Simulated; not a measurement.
# Run report: ZnO, single-point calculation

ZnO (P1, 4 atoms in the cell), computed with DFT r2SCAN, scalar-relativistic, plane waves, PAW, no spin polarisation.

The structure derives from an entry of the Crystallography Open Database. It belongs to a series of runs on one base structure; here: atom 2 moved 0.45 A. Figures and captions count atoms from 1; the log counts them from 0 in places.

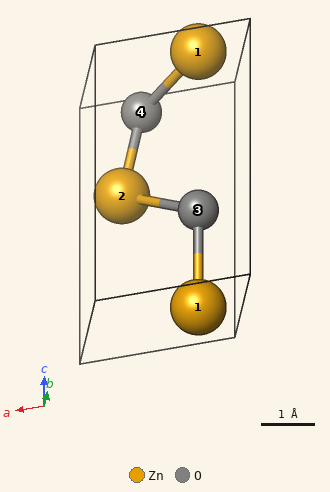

Fig. 1: The structure as given in the input (ball-and-stick view of the cell of the calculation, seen at an oblique angle; atoms are numbered from 1 in the order of the input).

Input file:
```yaml
crystal:
  lattice:
    - [3.2352006, 0.0, 0.0]
    - [-1.6176003, 2.8017659059, 0.0]
    - [0.0, 0.0, 5.2114160454]
  atoms:
    - { symbol: Zn, position: [0.2994403697, 0.6420812882, -0.0093230322] }
    - { symbol: Zn, position: [0.7683455577, 0.4070894686, 0.5329133947] }
    - { symbol: O, position: [0.2994403697, 0.6420812882, 0.3703048188] }
    - { symbol: O, position: [0.632773703, 0.3087479549, 0.8703048188] }
basis:
  ecutwfc: 500
kpoints:
  mp_grid: { grid: [12, 12, 6] }
hamiltonian:
  xc: r2scan
scf:
  occupations: { method: gaussian, width: 0.05 }
output:
  forces: true
  stress: true
  eigenvalues: true
```

Launch command:
```bash
dft run input.yaml --threads 1 --pin off --max-ram 2560MiB --backend cpu --events-out ev --progress --plain --runs-dir out
```

The program's output:
```
Engine: dft, x86_64-unknown-linux-gnu
Pseudopotentials: kind: paw
Pseudopotential: Zn, paw, valence charge 12, recommended cutoff 500 eV (meta_gga), Zn.paw
Pseudopotential: O, paw, valence charge 6, recommended cutoff 500 eV (meta_gga), O.paw
Functional definition: r2SCAN
  parameter k0 = 0.174
  parameter k1 = 0.065
  parameter a1 = 4.9479
  exchange = r2scan_x(k0 = k0, k1 = k1, a1 = a1)
  correlation = r2scan_c
Crystal: 4 atoms, lattice volume = 47.238 Å³
Basis set: ecut = 500 eV, 1165 PW (Γ), exchange–correlation on 96×96×160 points (64 copies of the dense FFT grid, shifted against one another)
Bands: 22, of which v1, the nominal top of the filled ones, is band 18 counted from 1 (17 counted from 0)
Symmetry: 1 space group operations
Space group: P1 (ITA 1), of the structure as read, at distance tolerance 3.6e-5 Å
k-points: 436 of 864 (time reversal used)
Non-local potential: Zn, projectors of the file, l = 0: 2, l = 1: 2, l = 2: 3, l = 3: 1
Non-local potential: O, projectors of the file, l = 0: 2, l = 1: 2, l = 2: 1
PAW form: soft (Blöchl's): semilocal exchange-correlation on the pseudo side does not see the compensation charge
PAW frozen core: Zn, regenerated for the run's functional (the file was generated under x = pbe(κ = 0.804, μ = 0.2195149727645171), c = pbe(β = 0.06672455060314922))
PAW frozen core: O, regenerated for the run's functional (the file was generated under x = pbe(κ = 0.804, μ = 0.2195149727645171), c = pbe(β = 0.06672455060314922))
PAW one-centre angular grid: Zn, 590 points (default); XC on 261 of its mesh's 2673 points in the sphere
PAW one-centre angular grid: O, 302 points (default); XC on 160 Gauss nodes
Initial density: superposition of atomic densities (neutral atoms: chi_scale 0, normalization atom), corrected by the library's trained network
Initial wavefunctions: pseudopotential atomic-orbital guess
Functional: x = r2scan, c = r2scan; τ floored in thin density (d = 2e-4 eV/Å³)
SCF iter   1: F=—  HF=-7789.027901 eV  |F-HF|=—  |Δ(HF+E_count)|=         —  Δρ=2.02e-2  dr2=9.66e-2  dr2_τ=1.17e-1  ethr=1.77e-3  ⟨swp⟩=5.9  Hψ=42734  notcnv=0
preconditioner: auto → Resta (q_TF=auto, 2.608 Å⁻¹)  ε∞=6.6  [insulator: Δε(μ)=1.344 eV  Ē_g=13.728 eV  σ=0.050 eV  W_gap=1.00  n_scr=22 (ndim 8)  ℏωp=32.4 eV  f_vac=0.029  D(μ)=0.00/eV (n_scr^D=0)  ε∞_Penn≈6.6]
SCF iter   2: F=—  HF=-7789.055300 eV  |F-HF|=—  |Δ(HF+E_count)|=   2.74e-2  Δρ=4.99e-3  dr2=9.54e-3  dr2_τ=7.40e-4  ethr=2.68e-4  ⟨swp⟩=2.4  Hψ=22000  notcnv=0
SCF iter   3: F=—  HF=-7789.052785 eV  |F-HF|=—  |Δ(HF+E_count)|=   2.51e-3  Δρ=4.81e-3  dr2=5.49e-3  dr2_τ=2.25e-4  ethr=2.65e-5  ⟨swp⟩=2.0  Hψ=18312  notcnv=0
SCF iter   4: F=—  HF=-7789.051688 eV  |F-HF|=—  |Δ(HF+E_count)|=   1.10e-3  Δρ=6.50e-4  dr2=1.45e-4  dr2_τ=3.19e-5  ethr=1.52e-5  ⟨swp⟩=2.0  Hψ=16479  notcnv=0
SCF iter   5: F=—  HF=-7789.051757 eV  |F-HF|=—  |Δ(HF+E_count)|=   6.88e-5  Δρ=3.44e-4  dr2=3.19e-5  dr2_τ=2.58e-6  ethr=4.01e-7  ⟨swp⟩=2.0  Hψ=16568  notcnv=0
SCF iter   6: F=—  HF=-7789.051784 eV  |F-HF|=—  |Δ(HF+E_count)|=   2.70e-5  Δρ=2.36e-4  dr2=1.49e-5  dr2_τ=9.83e-7  ethr=8.85e-8  ⟨swp⟩=2.0  Hψ=16568  notcnv=0
SCF iter   7: F=—  HF=-7789.051779 eV  |F-HF|=—  |Δ(HF+E_count)|=   4.90e-6  Δρ=3.92e-5  dr2=6.23e-7  dr2_τ=3.08e-8  ethr=4.15e-8  ⟨swp⟩=2.0  Hψ=16568  notcnv=0
SCF iter   8: F=—  HF=-7789.051780 eV  |F-HF|=—  |Δ(HF+E_count)|=   6.63e-7  Δρ=2.56e-5  dr2=2.15e-7  dr2_τ=3.55e-8  ethr=2.78e-10  ⟨swp⟩=6.0  Hψ=50009  notcnv=0
SCF iter   9: F=-7789.051780 eV  HF=-7789.051780 eV  |F-HF|=2.97e-9  |Δ(HF+E_count)|=   1.77e-8  Δρ=7.76e-6  dr2=2.41e-8  dr2_τ=1.40e-9  ethr=2.78e-10  ⟨swp⟩=4.6  Hψ=36803  notcnv=0
SCF 1 converged in 9 iterations: F = -7789.051780 eV  dr2 = 2.41e-8
  greatest PAW one-centre occupation: 0.989 electrons in one spin orbital (limit 2), on the Zn atom at site 1 (counted from 0), in its partial waves of l = 2
```

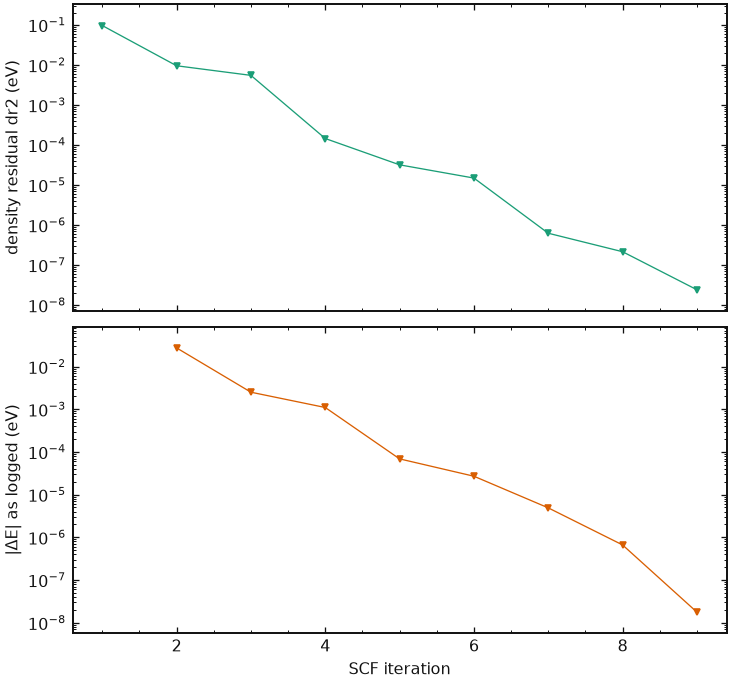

Fig. 2: Convergence of the self-consistent field: density residual dr2 and size of the energy change against the SCF iteration. The residual falls at every step.

```
SCF converged after 9 iterations
Free energy (F): -7789.051780 eV
Harris-Foulkes:  -7789.051780 eV  (|F-HF|=2.97e-9)
Internal energy: -7789.051780 eV  (E = F + TS)
E sigma→0 (E₀):  -7789.051780 eV
Fermi energy:    7.767535 eV
--- Per-component energies (eV) ---
  E_band       = 43.581435
  E_kinetic    = 614.456960
  E_local      = -4058.903269  (includes V_loc(G=0)·N_el)
  E_nonlocal   = 1340.719031
  E_hartree    = 1674.961660
  E_xc         = -393.662035
  E_vxc        = -317.030836  (∫ρ·V_xc dr)
  E_paw        = -4026.479748  (= ΣΔE_a)
  E_vpaw       = -904.845247  (= ΣTr[D̂ρ^β])
  E_aug_tail   = 0.001878  (compensation charges beyond the density's cutoff)
  E_vtau       = 19.261468  (kinetic-family band-sum trace: ∫τ·v_τ [+ j·A + Jᵃ·Aᵃ] dr)
  E_ewald      = -2939.717139
  E_core_change = -0.429119  (= ΣΔE_core)
  E_smearing   = -0.000000  (= −TS)
  E_closure    = -0.000000  (closes the sum)
  Σ components = -7789.051780   (vs F -7789.051780, Δ=0.00e0)
--- Forces (eV/Å), atoms counted from 1 ---
  atom   1  Zn     0.14779031     0.08504396     1.19244240
  atom   2  Zn    -2.83890069    -1.39838405    -1.30391962
  atom   3  O      3.12733510     1.58923664    -1.39749749
  atom   4  O     -0.43625977    -0.27591839     1.50877289
  max |Σ_I F_I| component: 2.02e-4 eV/Å
--- Stress (GPa, compression-positive) ---
       10.127770       6.897794     -10.785677
        6.897794       0.617280      -5.787916
      -10.785678      -5.787917      12.872129
  P = ⅓ Tr σ = 7.8724 GPa (78.724 kbar)
--- Band table (eV; the first three rows and the last of 436) ---
  k-point 0: bands = ["-12.6804", "-11.2441", "0.4095", "0.5215", "0.7752", "1.0788", "1.4603", "1.6209", "2.0552", "2.1849", "2.2616", "2.3409", "2.7211", "5.6407", "6.0672", "6.8056", "6.9017", "7.1158", "8.3876", "12.9633", "15.7813", "20.1435"]
  k-point 1: bands = ["-12.6588", "-11.2718", "0.3791", "0.5285", "0.7651", "1.0134", "1.4065", "1.6039", "2.0629", "2.2045", "2.2699", "2.3430", "2.9980", "5.6680", "6.0509", "6.4508", "6.9037", "6.9906", "8.9290", "12.7070", "16.0186", "20.1391"]
  k-point 2: bands = ["-12.6127", "-11.3298", "0.3271", "0.5298", "0.7465", "0.9237", "1.3192", "1.5788", "2.0908", "2.2427", "2.2852", "2.3017", "3.6545", "5.3886", "6.0131", "6.1187", "6.8270", "6.9380", "9.8759", "12.0578", "16.6684", "19.5434"]
  k-point 435: bands = ["-12.1620", "-10.9522", "0.2279", "0.5405", "0.8921", "1.3075", "1.4631", "1.8201", "2.2776", "2.3344", "2.4227", "2.4544", "2.8307", "3.7140", "4.8902", "4.9876", "5.8207", "6.4163", "12.8430", "13.2081", "15.6495", "16.3349"]
```

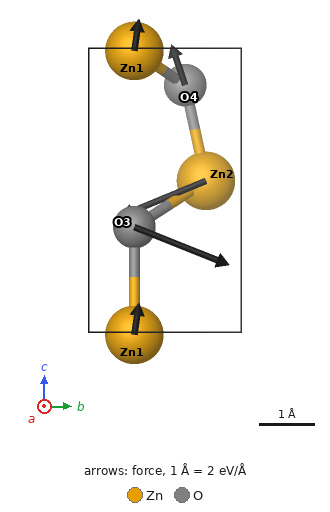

Fig. 3: Forces on the atoms as black arrows (ball-and-stick view of the cell of the calculation, set on other vectors, along the a axis; atoms are numbered from 1 in the order of the input). The largest act on O3 (3.78 eV/Å); Zn2 (3.42 eV/Å); O4 (1.59 eV/Å); Zn1 (1.20 eV/Å). The geometry is not a stationary point of this energy.

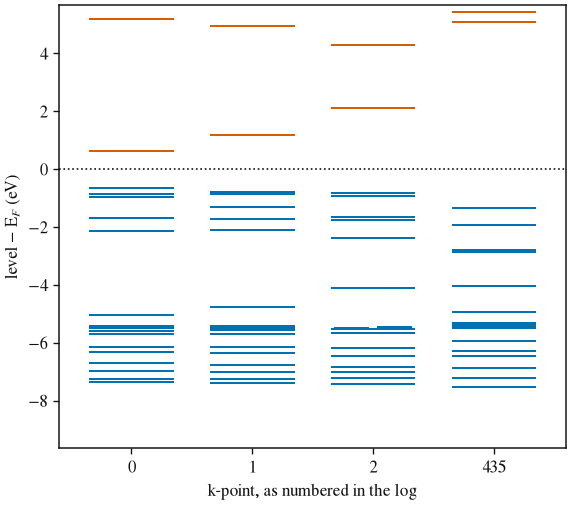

Fig. 4: Kohn–Sham levels near the Fermi level (dotted) at the few k-points that the log prints; levels within 0.02 eV of each other stand side by side. Among these points the highest filled and lowest empty levels are 1.27 eV apart; the gap on the full mesh, 1.24 eV, has an edge at a point that isn't printed.

Results in brief:

- outcome: converged
- space group (tolerance 0.01 Å): P1 (1)
- electrons treated: 36
- free energy: −7789.0518 eV
- Fermi energy: 7.768 eV
- gap on the k-point mesh: 1.24 eV
- pressure: 7.87 GPa
- largest force (length of the vector): 3.776 eV/Å
- hardware: 1 thread of Intel Xeon @ 2.50GHz (Skylake/Cascade Lake), 189 GiB of memory available, shared host
- wall time: 3.1 min
- peak memory: 0.89 GiB
